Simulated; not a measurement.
**HfS2: convergence and level of theory in optics**

Aim: to see which settings the spectrum of HfS2 depends on, and what each costs.

Program: an electronic-structure code. Level of theory: DFT, PBE, plane-wave PAW, default files, scalar-relativistic, independent-particle optical response without local fields. Results are calculated unless marked as measured.

## Step 1: Starting point

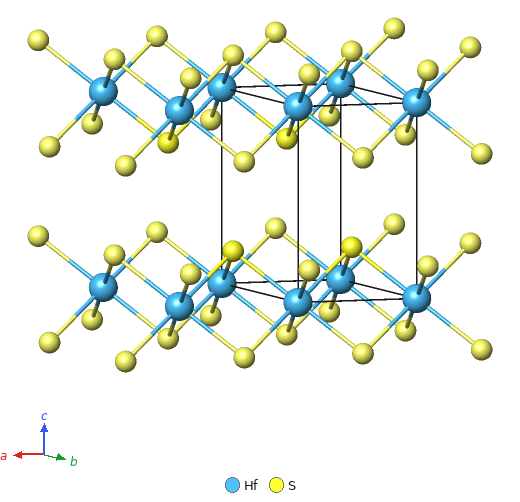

Start, viewed from a free direction; hafnium blue, sulfur yellow. 2×1×1 cells are drawn. Some periodic images of atoms are drawn too.

## Step 2: Spectrum

The spectrum is a sum over vertical transitions between filled and empty bands at the fixed density, so many empty bands are needed.

File input.yaml:

```yaml
crystal:
  lattice:
    - [3.63966418, 0.0, 0.0]
    - [-1.81983209, 3.1520416411, 0.0]
    - [0.0, 0.0, 6.05556247]
  atoms:
    - { symbol: Hf, position: [0.0, 0.0, 0.0] }
    - { symbol: S, position: [0.3333333333, 0.6666666667, 0.23604795] }
    - { symbol: S, position: [0.6666666667, 0.3333333333, 0.76395205] }
kpoints:
  mp_grid: { grid: [7, 7, 4] }
scf:
  occupations: { method: fixed }
hamiltonian:
  xc: pbe
  pseudopotentials: { kind: paw }
output:
  optics:
    e_range: [0, 22]
    de: 0.05
    sigma: 0.1
    nscf_kmesh: { grid: [12, 12, 5] }
    bands: { spectra_wanted_up_to: 22 }
```

Run with:

```sh
$ dft run input.yaml --threads 4 --pin off --max-ram 8192MiB --backend cpu --events-out ev --progress --plain --runs-dir out
```

Numbers of over 12 decimals in the logs are rounded to 6 here.

Log:

```text
[...]
Crystal: 3 atoms, lattice volume = 69.472 Å³
Basis set: ecut = 420 eV, 1317 PW (Γ)
Bands: 23, of which v1, the nominal top of the filled ones, is band 19 counted from 1 (18 counted from 0)
[...]
Space group: P-3m1 (ITA 164), of the structure as read, at distance tolerance 4.1e-5 Å
k-points: 28 of 196
[...]
preconditioner: auto → Resta (q_TF=auto, 2.467 Å⁻¹)  ε∞=5.3  [insulator: Δε(μ)=1.227 eV  Ē_g=11.728 eV  n_scr=22 (ndim 8)  ℏωp=24.4 eV  f_vac=0.109  ε∞_Penn≈5.3]
[...]
SCF 1 converged in 10 iterations: F = -17530.184655 eV  dr2 = 1.79e-12
[...]
SCF converged after 10 iterations
Free energy (F): -17530.184655 eV
[...]
Fermi energy:    8.409128 eV
[...]
(head of the table of spectra)
# eps_inf(xx yy zz) = 10.403574 10.403574 7.108447
# eps_inf_bands = all
# eps_inf_summed_bands(xx yy zz) = 10.375198 10.375198 7.080286
# eps_inf_completed(xx yy zz) = 10.403574 10.403574 7.108447
# k_sum = mesh_cells
# eps2_relative_error = 0.0005
# eps_inf_relative_error = 0.0037
# f_sum_n_eff(xx yy zz) = 22.173564 22.173564 22.182110 of n_electrons = 38.000000
# f_sum_n_eff_momentum_only(xx yy zz) = 23.945960 23.945960 23.964611
# n_bands = 58
# n_bands_set_by = photon_energy
# valid_up_to_ev = 31.676706
# loss_band_truncation_warned_of = loss_summed_bands_xx loss_summed_bands_yy loss_summed_bands_zz
# evaluated_top_ev = 96.500000
# all_electron_strengths = true
# band_completion = completed
# lanczos_steps = 8
# wanted_up_to_ev = 22.000000
# change_inside_cells = 0.0004 (estimated)
```

Wall time 25 s (4 threads of AMD EPYC 9R45, shared host); peak memory 1.3 GiB.

Read-outs, printed or worked out from the files:

* electronic dielectric constant ε∞, mean over x, y and z (by symmetry where fewer were run): 9.305
* absorption onset, first axis (α over 10⁴ cm⁻¹, or the direct gap if that lies higher): 1.919 eV
* main peak of Im epsilon, first axis: 2.619 eV
* photocurrent from vertical transitions in a film 500 nm thick on a perfect mirror (two passes), AM1.5G, no front reflection, all carriers collected: 16.27 mA/cm²
* least direct gap on the mesh: 1.919 eV
* bands summed: 58
* spectra valid up to: 31.68 eV
* program's estimate of the k-sum error in Im epsilon: 0.05 %
* electrons in the f-sum: 22.17

The Im ε has structure finer than the step of the table below, so its rows give means over 2 eV, whole bins alone (the curve runs from 0 to 22 eV). Peaks (eV: height): E ∥ x or y 2.6: 29.0, 6.2: 10.7; E ∥ z 2.2: 5.67, 6.0: 8.53, 8.7: 8.87, 13.6: 3.37.

Table of Im ε by photon energy; means over each step:

```csv
photon energy (eV),E ∥ x or y,E ∥ z
2,8.28,2.41
4,4.55,3.43
6,8.88,6.68
8,5.00,7.32
10,3.29,3.59
12,1.88,1.99
14,1.75,2.07
16,0.916,0.900
18,0.348,0.440
20,0.187,0.193
```

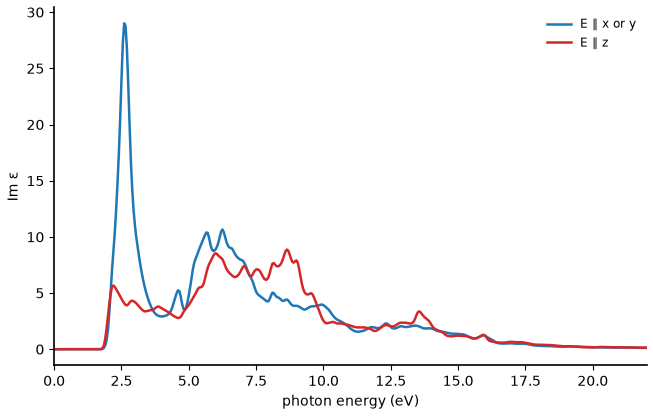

Im ε, plotted against photon energy.

## Step 3: Sum at the mesh points, 10×10×5

How good is the plain sum over mesh points?

Edit input.yaml of step 2 so:

```diff
@@ -21,3 +21,4 @@
     sigma: 0.1
-    nscf_kmesh: { grid: [12, 12, 5] }
+    nscf_kmesh: { grid: [10, 10, 5] }
+    kdotp_interpolation: "off"
     bands: { spectra_wanted_up_to: 22 }
```

Log:

```text
[...]
Crystal: 3 atoms, lattice volume = 69.472 Å³
Basis set: ecut = 420 eV, 1317 PW (Γ)
Bands: 23, of which v1, the nominal top of the filled ones, is band 19 counted from 1 (18 counted from 0)
[...]
k-points: 28 of 196
[...]
SCF 1 converged in 10 iterations: F = -17530.184655 eV  dr2 = 1.79e-12
[...]
SCF converged after 10 iterations
Free energy (F): -17530.184655 eV
[...]
Fermi energy:    8.409128 eV
[...]
(head of the table of spectra)
# eps_inf(xx yy zz) = 10.605851 10.605851 7.110248
# eps_inf_bands = all
# eps_inf_summed_bands(xx yy zz) = 10.577483 10.577483 7.082083
# eps_inf_completed(xx yy zz) = 10.605851 10.605851 7.110248
# k_sum = mesh_points (output.optics.kdotp_interpolation: off)
# eps_inf_relative_error = 0.0193
# f_sum_n_eff(xx yy zz) = 22.193802 22.193802 22.176960 of n_electrons = 38.000000
# f_sum_n_eff_momentum_only(xx yy zz) = 23.977915 23.977915 23.965617
# n_bands = 58
# n_bands_set_by = photon_energy
# valid_up_to_ev = 31.743949
# loss_band_truncation_warned_of = loss_summed_bands_xx loss_summed_bands_yy
# evaluated_top_ev = 96.050000
# all_electron_strengths = true
# band_completion = completed
# lanczos_steps = 8
# wanted_up_to_ev = 22.000000
```

The job ended after 4.9 s (4 threads; peak memory 0.61 GiB; 18 s of CPU time).

Numbers from this step:

- electronic dielectric constant ε∞, mean over x, y and z (by symmetry where fewer were run): 9.441
- least direct gap on the mesh: 1.952 eV
- spectra valid up to: 31.74 eV
- electrons in the f-sum: 22.19

The sum runs over mesh points 0.21 Å⁻¹ apart with no interpolation, so peaks are partly noise of the mesh and static values carry its error.

The Im ε, E ∥ x or y has structure finer than the step of the table below, so its rows give means over 1 eV, whole bins alone (the curve runs from 0 to 22 eV). Peaks (eV: height): base run 2.6: 29.0, 6.2: 10.7; sum at the mesh points, 10×10×5 2.5: 29.5, 3.2: 13.1, 6.3: 11.8.

The runs together, line E ∥ x or y. Table of Im ε, E ∥ x or y by photon energy; means over each step:

```csv
photon energy (eV),base run,"sum at the mesh points, 10×10×5"
1,0,0
2,5.74,7.97
3,14.4,13.0
4,3.36,3.11
5,6.05,5.99
6,9.68,9.59
7,7.52,7.60
8,4.62,4.53
9,3.90,4.01
10,3.59,3.49
11,1.96,2.00
12,1.98,1.98
13,1.99,2.04
14,1.77,1.73
15,1.32,1.35
16,0.962,0.960
17,0.503,0.508
18,0.332,0.321
19,0.236,0.242
20,0.181,0.177
21,0.147,0.152
```

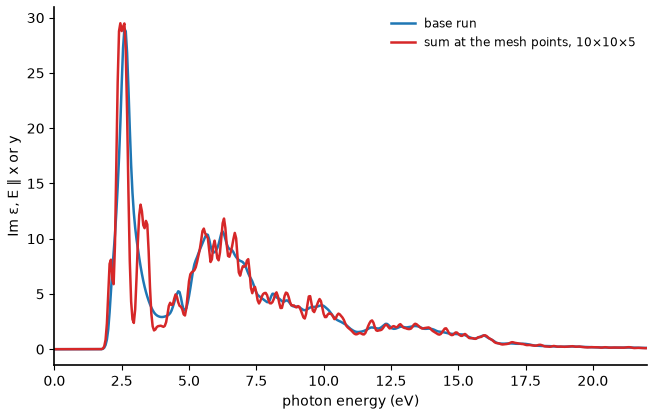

Im ε, E ∥ x or y against photon energy.

ε∞ goes from 9.31 to 9.44 and the least direct gap goes from 1.92 to 1.95 eV, in 19 % of the base run's time.

## Step 4: Norm-conserving files

Norm-conserving potentials need a higher cutoff and treat the core region otherwise than PAW, so they check the potentials.

This step: DFT, PBE, plane waves, norm-conserving files, scalar-relativistic, independent-particle optical response without local fields.

Edit input.yaml of step 3 so:

```diff
@@ -15,3 +15,3 @@
   xc: pbe
-  pseudopotentials: { kind: paw }
+  pseudopotentials: { kind: nc }
 output:
@@ -21,4 +21,3 @@
     sigma: 0.1
-    nscf_kmesh: { grid: [10, 10, 5] }
-    kdotp_interpolation: "off"
+    nscf_kmesh: { grid: [12, 12, 5] }
     bands: { spectra_wanted_up_to: 22 }
```

Log:

```text
[...]
Crystal: 3 atoms, lattice volume = 69.472 Å³
Basis set: ecut = 789.130201 eV, 3489 PW (Γ)
Bands: 16, of which v1, the nominal top of the filled ones, is band 12 counted from 1 (11 counted from 0)
[...]
k-points: 28 of 196
[...]
SCF 1 converged in 9 iterations: F = -2138.648186 eV  dr2 = 1.72e-8
[...]
SCF converged after 9 iterations
Free energy (F): -2138.648186 eV
[...]
Fermi energy:    6.705479 eV
[...]
(head of the table of spectra)
# eps_inf(xx yy zz) = 10.212225 10.212225 7.008316
# eps_inf_bands = all
# eps_inf_summed_bands(xx yy zz) = 10.202787 10.202787 6.999034
# eps_inf_completed(xx yy zz) = 10.212225 10.212225 7.008316
# k_sum = mesh_cells
# eps2_relative_error = 0.0006
# eps_inf_relative_error = 0.0037
# f_sum_n_eff(xx yy zz) = 21.622897 21.622897 21.629967 of n_electrons = 24.000000
# f_sum_n_eff_momentum_only(xx yy zz) = 23.455650 23.455650 23.474483
# n_bands = 52
# n_bands_set_by = photon_energy
# valid_up_to_ev = 32.199723
# loss_band_truncation_warned_of = loss_summed_bands_xx loss_summed_bands_yy
# evaluated_top_ev = 96.800000
# band_completion = completed
# lanczos_steps = 9
# wanted_up_to_ev = 22.000000
# change_inside_cells = 0.0003 (estimated)
```

It took 17 s on 4 threads; peak memory 1.4 GiB; 65 s of CPU time.

This step gave:

| Item | Value |
| --- | --- |
| electronic dielectric constant ε∞, mean over x, y and z (by symmetry where fewer were run) | 9.144 |
| absorption onset, first axis (α over 10⁴ cm⁻¹, or the direct gap if that lies higher) | 1.942 eV |
| main peak of Im epsilon, first axis | 2.639 eV |
| centre of weight of the strongest loss peak in the window | 19.26 eV |
| photocurrent from vertical transitions in a film 500 nm thick on a perfect mirror (two passes), AM1.5G, no front reflection, all carriers collected | 15.68 mA/cm² |
| least direct gap on the mesh | 1.942 eV |
| bands summed | 52 |
| spectra valid up to | 32.20 eV |
| program's estimate of the k-sum error in Im epsilon | 0.06 % |
| electrons in the f-sum | 21.62 |

The Im ε, E ∥ x or y has structure finer than the step of the table below, so its rows give means over 1 eV, whole bins alone (the curve runs from 0 to 22 eV). Peaks (eV: height): base run 2.6: 29.0, 6.2: 10.7; norm-conserving files 2.6: 28.9, 6.2: 10.6.

The runs together, line E ∥ x or y. The Im ε, E ∥ x or y by photon energy; means over each step:

```csv
photon energy (eV),base run,norm-conserving files
1,0,0
2,5.74,5.12
3,14.4,14.6
4,3.36,3.33
5,6.05,5.94
6,9.68,9.68
7,7.52,7.54
8,4.62,4.62
9,3.90,3.92
10,3.59,3.62
11,1.96,1.98
12,1.98,2.01
13,1.99,2.00
14,1.77,1.70
15,1.32,1.27
16,0.962,0.774
17,0.503,0.446
18,0.332,0.249
19,0.236,0.202
20,0.181,0.166
21,0.147,0.135
```

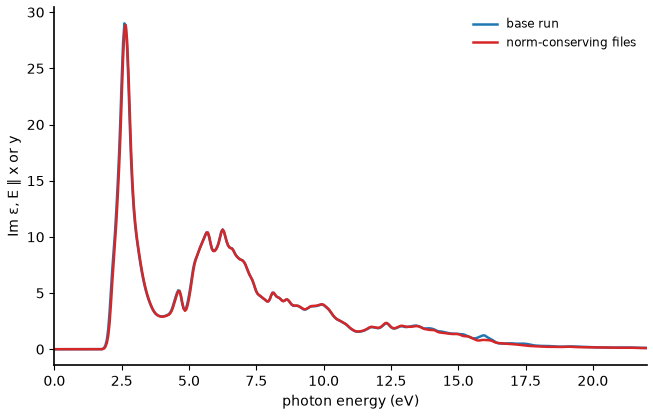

Im ε, E ∥ x or y, plotted against photon energy.

ε∞ goes from 9.31 to 9.14, the least direct gap goes from 1.92 to 1.94 eV, the onset goes from 1.92 to 1.94 eV and the main peak goes from 2.62 to 2.64 eV, in 66 % of the base run's time.

## Step 5: All-electron LAPW

The same functional with all electrons and no frozen core.

This step: DFT, PBE, all-electron LAPW, scalar-relativistic, independent-particle optical response without local fields.

Edit input.yaml of step 4 so:

```diff
@@ -15,3 +15,3 @@
   xc: pbe
-  pseudopotentials: { kind: nc }
+  pseudopotentials: { kind: all_electron, lapw: {} }
 output:
```

Log:

```text
[...]
Crystal: 3 atoms, lattice volume = 69.472 Å³
Basis set: ecut = 299.335322 eV, 785 PW (Γ), exchange–correlation at level 2
Bands: 42, of which v1, the nominal top of the filled ones, is band 35 counted from 1 (34 counted from 0)
[...]
k-points: 28 of 196
[...]
SCF 1 converged in 15 iterations: F = -431980.290271 eV  dr2 = 3.43e-13
[...]
SCF converged after 15 iterations
Free energy (F): -431980.290271 eV
[...]
Fermi energy:    8.999273 eV
[...]
(head of the table of spectra)
# eps_inf(xx yy zz) = 10.447087 10.447087 7.080726
# eps_inf_bands = summed_not_served
# eps_inf_summed_bands(xx yy zz) = 10.447087 10.447087 7.080726
# eps_inf_relative_error = 0.0053
# f_sum_n_eff(xx yy zz) = 24.980498 24.980498 24.980883 of n_electrons = 70.000000
# n_bands = 81
# n_bands_set_by = photon_energy
# valid_up_to_ev = 36.187775
# evaluated_top_ev = 412.000000
```

Run time: 11 s. Hardware: 4 threads; peak memory 0.82 GiB; 40 s of CPU time.

Numbers from this step:

* electronic dielectric constant ε∞, mean over x, y and z (by symmetry where fewer were run): 9.325
* least direct gap on the mesh: 1.919 eV
* bands summed: 81
* spectra valid up to: 36.19 eV
* electrons in the f-sum: 24.98

The sum runs over mesh points 0.21 Å⁻¹ apart with no interpolation, so peaks are partly noise of the mesh and static values carry its error.

The Im ε, E ∥ x or y has structure finer than the step of the table below, so its rows give means over 1 eV, whole bins alone (the curve runs from 0 to 22 eV). Peaks (eV: height): base run 2.6: 29.0, 6.2: 10.7; all-electron LAPW 2.5: 29.4, 3.1: 15.4, 5.6: 11.0.

The runs together, line E ∥ x or y. Im ε, E ∥ x or y against photon energy; means over each step:

```csv
photon energy (eV),base run,all-electron LAPW
1,0,0
2,5.74,6.82
3,14.4,13.8
4,3.36,2.81
5,6.05,6.21
6,9.68,9.81
7,7.52,7.30
8,4.62,4.68
9,3.90,3.92
10,3.59,3.57
11,1.96,1.99
12,1.98,2.00
13,1.99,1.99
14,1.77,1.76
15,1.32,1.32
16,0.962,0.960
17,0.503,0.501
18,0.332,0.325
19,0.236,0.236
20,0.181,0.183
21,0.147,0.145
```

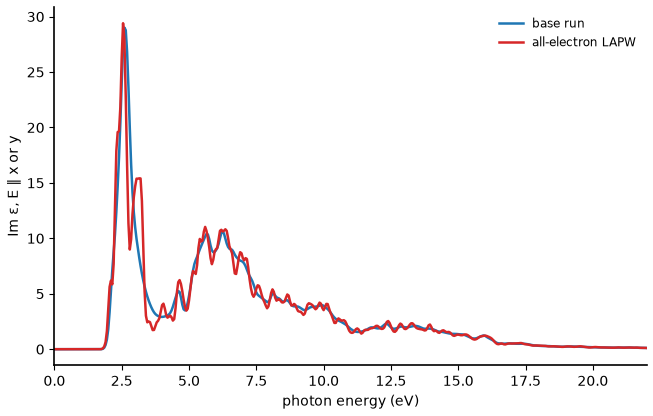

Im ε, E ∥ x or y, plotted against photon energy.

ε∞ goes from 9.31 to 9.32 and the least direct gap stays at 1.92 eV, in 43 % of the base run's time. This run lacks the estimate for the higher bands; the summed bands alone gave 9.28 in the other. Part of this change is the error of a sum at mesh points without interpolation, not the method.

## Step 6: Cost and result

Times are for 4 threads of AMD EPYC 9R45, shared host. The series side by side:

```csv
no.,run,"electronic dielectric constant ε∞, mean over x, y and z (by symmetry where fewer were run)",least direct gap on the mesh (eV),time,memory (GiB)
1,spectrum,9.305,1.919,25 s,1.3
2,"sum at the mesh points, 10×10×5 (k not converged)",9.441,1.952,4.9 s,0.61
3,norm-conserving files,9.144,1.942,17 s,1.4
4,all-electron LAPW (k not converged),9.325,1.919,11 s,0.82
```

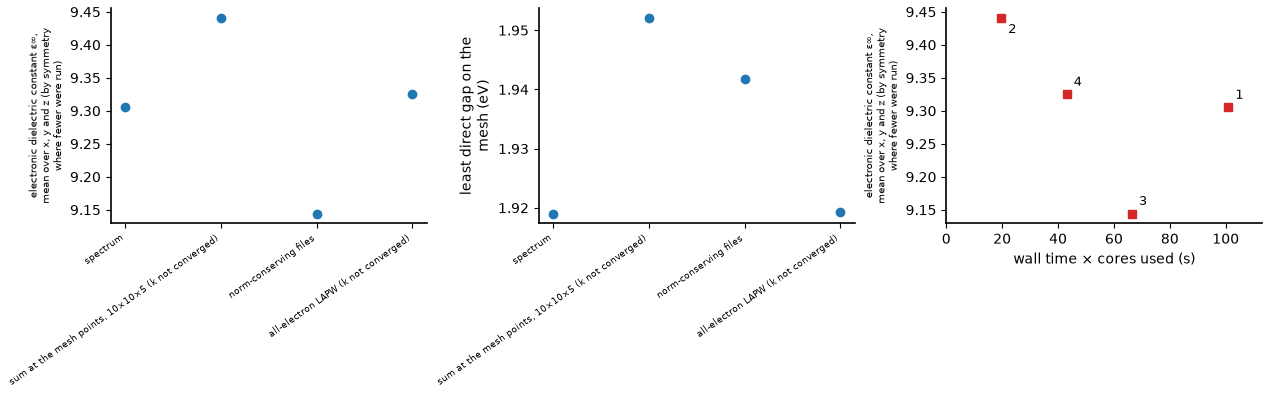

The series as plots; the last panel sets the first result against cost, with the runs numbered as in the table.

## Step 7: Summary of results

```json
{"electronic dielectric constant ε∞, mean over x, y and z (by symmetry where fewer were run) (independent particles)": "9.31", "absorption onset, first axis (α over 10⁴ cm⁻¹, or the direct gap if that lies higher)": "1.92 eV", "main peak of Im epsilon, first axis": "2.62 eV", "photocurrent from vertical transitions in a film 500 nm thick on a perfect mirror (two passes), AM1.5G, no front reflection, all carriers collected": "16.3 mA/cm²"}
```

What this shows: ε∞ moves most in “norm-conserving files” (-2 %) and “sum at the mesh points, 10×10×5” (+1 %). It changes by under 1 % in “all-electron LAPW”. Absorption passes 10⁴ cm⁻¹ from the direct gap on, 1.92 eV, inside the visible range. Across the runs of step 6 the electronic dielectric constant ε∞, mean over x, y and z (by symmetry where fewer were run) runs from 9.14 (norm-conserving files) to 9.44 (sum at the mesh points, 10×10×5 (k not converged)), while the wall time spans a factor of 5.1. Excitons and phonon-assisted transitions are missing, and so are local fields; PBE gaps are as a rule too small, which pulls the onset down and ε∞ up. In the base run ε includes the program's bounded estimate of what the bands above those summed add. Spin-orbit coupling is left out although heavy atoms are present.

[Logs are printed without paths, hosts, clocks, repeated set-up lines and the standing remarks that a program may print on its own settings, such as how far it seeks lower states.]

[Hosts, paths, dates, database ids (printed as entryN), source tags and the programs' standing remarks are cut or masked in the printed files.]
